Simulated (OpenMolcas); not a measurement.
# Multiconfigurational calculation, with input and output: Re³⁺

- system: Re³⁺.
- method: state-averaged MS-CASPT2, IPEA shift 0, imaginary shift 0.1 hartree, closed shells 4f 5s 5p correlated, active space 4 electrons in the shell 5d, basis ANO-R1, X2C scalar Hamiltonian, spin-orbit coupling by RASSI with atomic mean-field integrals (OpenMolcas)

## The input
```
&GATEWAY
Coord
1

Re 0.0 0.0 0.0
Basis=ANO-R1
Group=XYZ
NoMove
AngMom=0.0 0.0 0.0
AMFI
&SEWARD
&RASSCF
FileOrb=start.orb
Symmetry=1
Spin=5
nActEl=4 0 0
Inactive=15 19
Ras2=5 0
CIRoot=5 5 1
SDav=5
CIMx=300
Iter=120 100
PrWF=0.3
OrbListing=Nothing
MaxOrb=0
Atom
>>> COPY $Project.JobIph JOB001
&RASSCF
FileOrb=start.orb
Symmetry=1
Spin=3
nActEl=4 0 0
Inactive=15 19
Ras2=5 0
CIRoot=45 45 1
SDav=45
CIMx=300
Iter=120 100
PrWF=0.3
OrbListing=Nothing
MaxOrb=0
Atom
>>> COPY $Project.JobIph JOB002
&RASSCF
FileOrb=start.orb
Symmetry=1
Spin=1
nActEl=4 0 0
Inactive=15 19
Ras2=5 0
CIRoot=50 50 1
SDav=50
CIMx=300
Iter=120 100
PrWF=0.3
OrbListing=Nothing
MaxOrb=0
Atom
>>> COPY $Project.JobIph JOB003
&RASSI
NrOfJobIphs=3 5 45 50
1 2 3 4 5
1 2 3 4 5 6 7 8 9 10 11 12 13 14 15 16 17 18 19 20 21 22 23 24 25 26 27
28 29 30 31 32 33 34 35 36 37 38 39 40 41 42 43 44 45
1 2 3 4 5 6 7 8 9 10 11 12 13 14 15 16 17 18 19 20 21 22 23 24 25 26 27
28 29 30 31 32 33 34 35 36 37 38 39 40 41 42 43 44 45 46 47 48 49 50
IphNames
JOB001
JOB002
JOB003
EJob
SpinOrbit
DIPRint=1.0
SOCoupling=1000.0
Subsets=2
MEES
Property=10
'ANGMOM' 1 'ANGMOM' 2 'ANGMOM' 3 'MLTPL  1' 1 'MLTPL  1' 2 'MLTPL  1' 3
'AMFI' 1 'AMFI' 2 'AMFI' 3 'MLTPL  2' 6
SOProperty=3
'ANGMOM' 1 'ANGMOM' 2 'ANGMOM' 3
>>> COPY JOB001 $Project.JobIph
&CASPT2
Multistate=5 1 2 3 4 5
Frozen=14 9
IPEA=0.0
Imaginary=0.1
MaxIter=60
WThr=0.0 0.3 0.05
PrWF=0.5
NoMix
>>> COPY JOB002 $Project.JobIph
&CASPT2
Multistate=45 1 2 3 4 5 6 7 8 9 10 11 12 13 14 15 16 17 18 19 20 21 22
23 24 25 26 27 28 29 30 31 32 33 34 35 36 37 38 39 40 41 42 43 44 45
Frozen=14 9
IPEA=0.0
Imaginary=0.1
MaxIter=60
WThr=0.0 0.3 0.05
PrWF=0.5
NoMix
>>> COPY JOB003 $Project.JobIph
&CASPT2
Multistate=50 1 2 3 4 5 6 7 8 9 10 11 12 13 14 15 16 17 18 19 20 21 22
23 24 25 26 27 28 29 30 31 32 33 34 35 36 37 38 39 40 41 42 43 44 45 46
47 48 49 50
Frozen=14 9
IPEA=0.0
Imaginary=0.1
MaxIter=60
WThr=0.0 0.3 0.05
PrWF=0.5
NoMix
```

The file start.orb holds starting orbitals from an earlier step. A driver script formed the levels outside the program, from RASSI's spin-orbit matrix and the CASPT2 energies (for multi-state variants, the effective Hamiltonian), averaged over the components of each term or state. The log and the time are those of the CASPT2 step.

Hardware: 1 CPU thread, shared host.

Command:
```bash
OMP_NUM_THREADS=1 MOLCAS_MEM=1689 MOLCAS_PROJECT=a pymolcas a.inp > a.log  # once for each step of the input, in one work folder
```

## Log (extracts)
```
--- CASPT2 ---
Orbital specifications:
      -----------------------

      Symmetry species                           1   2
                                                ag  au
      Frozen orbitals                           14   9
      Inactive orbitals                          1  10
      Active orbitals                            5   0
      Secondary orbitals                         7  10
      Deleted orbitals                           0   0
      Number of basis functions                 27  29
Type of calculation                        MS-CASPT2
      Fock operator                              state-specific
      IPEA shift                                 0.00
      Real shift                                 0.00
      Imaginary shift                            0.10
      The input orbitals will be transformed to quasi-canonical
Reference energy:      -16686.6085322567
      E2 (Non-variational):      -0.2428181693
      Shift correction:          -0.0001381208
      E2 (Variational):          -0.2429562901
      Total energy:          -16686.8514885469
      Residual norm:              0.0000003982
      Reference weight:           0.94841
      Contributions to the CASPT2 correlation energy
      Active & Virtual Only:         -0.0264871163
      One Inactive Excited:          -0.1004992028
      Two Inactive Excited:          -0.1158318502
Reference energy:      -16686.6085322567
      E2 (Non-variational):      -0.2428182266
      Shift correction:          -0.0001381215
      E2 (Variational):          -0.2429563481
      Total energy:          -16686.8514886048
      Residual norm:              0.0000004040
      Reference weight:           0.94841
      Contributions to the CASPT2 correlation energy
      Active & Virtual Only:         -0.0264871245
      One Inactive Excited:          -0.1004992768
      Two Inactive Excited:          -0.1158318253
::    CASPT2 Root  1     Total energy: -16686.85148855
::    CASPT2 Root  2     Total energy: -16686.85148860
::    CASPT2 Root  3     Total energy: -16686.85148728
::    CASPT2 Root  4     Total energy: -16686.85148853
::    CASPT2 Root  5     Total energy: -16686.85148832
::    MS-CASPT2 Root  1     Total energy: -16686.85148907
::    MS-CASPT2 Root  2     Total energy: -16686.85148903
::    MS-CASPT2 Root  3     Total energy: -16686.85148857
::    MS-CASPT2 Root  4     Total energy: -16686.85148798
::    MS-CASPT2 Root  5     Total energy: -16686.85148664
--- CASPT2 ---
Orbital specifications:
      -----------------------

      Symmetry species                           1   2
                                                ag  au
      Frozen orbitals                           14   9
      Inactive orbitals                          1  10
      Active orbitals                            5   0
      Secondary orbitals                         7  10
      Deleted orbitals                           0   0
      Number of basis functions                 27  29
Type of calculation                        MS-CASPT2
      Fock operator                              state-specific
      IPEA shift                                 0.00
      Real shift                                 0.00
      Imaginary shift                            0.10
      The input orbitals will be transformed to quasi-canonical
Reference energy:      -16686.5349761038
      E2 (Non-variational):      -0.2482164154
      Shift correction:          -0.0002156445
      E2 (Variational):          -0.2484320599
      Total energy:          -16686.7834081637
      Residual norm:              0.0000008580
      Reference weight:           0.94448
      Contributions to the CASPT2 correlation energy
      Active & Virtual Only:         -0.0280683863
      One Inactive Excited:          -0.1051200724
      Two Inactive Excited:          -0.1150279566
Reference energy:      -16686.5349761038
      E2 (Non-variational):      -0.2481736829
      Shift correction:          -0.0002117623
      E2 (Variational):          -0.2483854453
      Total energy:          -16686.7833615490
      Residual norm:              0.0000008098
      Reference weight:           0.94453
      Contributions to the CASPT2 correlation energy
      Active & Virtual Only:         -0.0280567244
      One Inactive Excited:          -0.1051038466
      Two Inactive Excited:          -0.1150131120
::    CASPT2 Root  1     Total energy: -16686.78340816
::    CASPT2 Root  2     Total energy: -16686.78336155
::    CASPT2 Root  3     Total energy: -16686.78336689
::    CASPT2 Root  4     Total energy: -16686.78343136
::    CASPT2 Root  5     Total energy: -16686.78343832
::    CASPT2 Root  6     Total energy: -16686.78335281
::    CASPT2 Root  7     Total energy: -16686.78338684
::    CASPT2 Root  8     Total energy: -16686.78341085
::    CASPT2 Root  9     Total energy: -16686.78337453
::    CASPT2 Root 10     Total energy: -16686.78343549
::    CASPT2 Root 11     Total energy: -16686.78341824
::    CASPT2 Root 12     Total energy: -16686.79305441
::    CASPT2 Root 13     Total energy: -16686.79305441
::    CASPT2 Root 14     Total energy: -16686.79305441
::    CASPT2 Root 15     Total energy: -16686.78370762
::    CASPT2 Root 16     Total energy: -16686.78368762
::    CASPT2 Root 17     Total energy: -16686.78368519
::    CASPT2 Root 18     Total energy: -16686.78373384
::    CASPT2 Root 19     Total energy: -16686.78369892
::    CASPT2 Root 20     Total energy: -16686.78368081
::    CASPT2 Root 21     Total energy: -16686.78370341
::    CASPT2 Root 22     Total energy: -16686.77022175
::    CASPT2 Root 23     Total energy: -16686.77038221
::    CASPT2 Root 24     Total energy: -16686.77034420
::    CASPT2 Root 25     Total energy: -16686.77037977
::    CASPT2 Root 26     Total energy: -16686.77050504
::    CASPT2 Root 27     Total energy: -16686.77032555
::    CASPT2 Root 28     Total energy: -16686.77040006
::    CASPT2 Root 29     Total energy: -16686.77033276
::    CASPT2 Root 30     Total energy: -16686.77030371
--- CASPT2 ---
Orbital specifications:
      -----------------------

      Symmetry species                           1   2
                                                ag  au
      Frozen orbitals                           14   9
      Inactive orbitals                          1  10
      Active orbitals                            5   0
      Secondary orbitals                         7  10
      Deleted orbitals                           0   0
      Number of basis functions                 27  29
Type of calculation                        MS-CASPT2
      Fock operator                              state-specific
      IPEA shift                                 0.00
      Real shift                                 0.00
      Imaginary shift                            0.10
      The input orbitals will be transformed to quasi-canonical
Reference energy:      -16686.4983482470
      E2 (Non-variational):      -0.2488237110
      Shift correction:          -0.0001517087
      E2 (Variational):          -0.2489754197
      Total energy:          -16686.7473236667
      Residual norm:              0.0000000522
      Reference weight:           0.94577
      Contributions to the CASPT2 correlation energy
      Active & Virtual Only:         -0.0272877600
      One Inactive Excited:          -0.1072182232
      Two Inactive Excited:          -0.1143177278
Reference energy:      -16686.4983482470
      E2 (Non-variational):      -0.2479770474
      Shift correction:          -0.0001492139
      E2 (Variational):          -0.2481262612
      Total energy:          -16686.7464745082
      Residual norm:              0.0000000579
      Reference weight:           0.94622
      Contributions to the CASPT2 correlation energy
      Active & Virtual Only:         -0.0270349758
      One Inactive Excited:          -0.1068617900
      Two Inactive Excited:          -0.1140802815
::    CASPT2 Root  1     Total energy: -16686.74732367
::    CASPT2 Root  2     Total energy: -16686.74647451
::    CASPT2 Root  3     Total energy: -16686.74703325
::    CASPT2 Root  4     Total energy: -16686.74743410
::    CASPT2 Root  5     Total energy: -16686.74715876
::    CASPT2 Root  6     Total energy: -16686.74671151
::    CASPT2 Root  7     Total energy: -16686.74653438
::    CASPT2 Root  8     Total energy: -16686.74691980
::    CASPT2 Root  9     Total energy: -16686.74675081
::    CASPT2 Root 10     Total energy: -16686.74650107
::    CASPT2 Root 11     Total energy: -16686.74628513
::    CASPT2 Root 12     Total energy: -16686.74628282
::    CASPT2 Root 13     Total energy: -16686.74616203
::    CASPT2 Root 14     Total energy: -16686.74798412
::    CASPT2 Root 15     Total energy: -16686.74737973
::    CASPT2 Root 16     Total energy: -16686.74723754
::    CASPT2 Root 17     Total energy: -16686.74756814
::    CASPT2 Root 18     Total energy: -16686.74746233
::    CASPT2 Root 19     Total energy: -16686.74785748
::    CASPT2 Root 20     Total energy: -16686.74736193
::    CASPT2 Root 21     Total energy: -16686.74716244
::    CASPT2 Root 22     Total energy: -16686.74754818
::    CASPT2 Root 23     Total energy: -16686.73837932
::    CASPT2 Root 24     Total energy: -16686.73701132
::    CASPT2 Root 25     Total energy: -16686.73710093
::    CASPT2 Root 26     Total energy: -16686.73725118
::    CASPT2 Root 27     Total energy: -16686.73752709
::    CASPT2 Root 28     Total energy: -16686.73755104
::    CASPT2 Root 29     Total energy: -16686.71314382
::    CASPT2 Root 30     Total energy: -16686.71187533
```

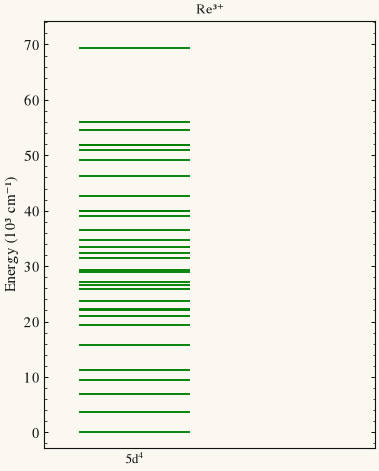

Figure 1. Level diagram of Re³⁺. The lowest level is 5d⁴ ⁵D₀. The first excited level, 5d⁴ ⁵D₁, lies at 3,640 cm⁻¹. The ground term spreads over 11,300 cm⁻¹ in the order J = 0, 1, 2, 3, 4, a normal multiplet. All levels drawn have even parity, so no electric dipole line joins them. The leading LS term holds 70 % of a level on average, 64 % of the ground level. Spin-orbit coupling puts the ground level 11,400 cm⁻¹ below the lowest spin-free term.

| Configuration | Level | E (cm⁻¹) | Landé g |
| --- | --- | --- | --- |
| 5d⁴ | ⁵D₀ | 0 | – |
| 5d⁴ | ⁵D₁ | 3,641 | 1.500 |
| 5d⁴ | ⁵D₂ | 6,953 | 1.479 |
| 5d⁴ | ⁵D₃ | 9,519 | 1.461 |
| 5d⁴ | ⁵D₄ | 11,320 | 1.421 |
| 5d⁴ | J = 0 (even, mixed) | 15,770 | – |
| 5d⁴ | ³H₄ | 19,300 | 0.968 |
| 5d⁴ | ³P₁ | 21,070 | 1.425 |
| 5d⁴ | ³F₂ | 22,030 | 0.787 |
| 5d⁴ | J = 3 (even, mixed) | 22,190 | 0.926 |
| 5d⁴ | ³H₅ | 23,700 | 1.072 |
| 5d⁴ | ³H₆ | 25,940 | 1.134 |
| 5d⁴ | ³P₂ | 26,650 | 1.364 |
| 5d⁴ | J = 4 (even, mixed) | 27,190 | 1.075 |
| 5d⁴ | J = 4 (even, mixed) | 28,880 | 1.096 |
| 5d⁴ | J = 3 (even, mixed) | 29,380 | 1.059 |
| 5d⁴ | ³D₃ | 31,390 | 1.182 |
| 5d⁴ | J = 2 (even, mixed) | 32,320 | 1.107 |

## Results in brief

- outcome: converged; degenerate states are split by up to 486 cm⁻¹
- lowest level: 5d⁴ ⁵D₀
- first excited level: 5d⁴ ⁵D₁, 3,641 cm⁻¹ (measured: 3,084)
- energy of the lowest spin-free term: −16686.85149 hartree
- energy of the lowest spin-orbit level: −16686.90332 hartree
- CASPT2 correlation energy: −0.2430 hartree
- largest spread among components of a term: 486.3 cm⁻¹
- lowest reference weight: 0.902
- wall time: 23 s

## Notes

The components of ¹F, which symmetry makes degenerate, are split by 486 cm⁻¹ in CASPT2, and those of 9 more by over 50 cm⁻¹. This is an artefact; the levels of such states rest on averages and are uncertain by about as much. Limits: small basis contracted for the neutral atom, rough for a high charge; only configurations of the active space are included.
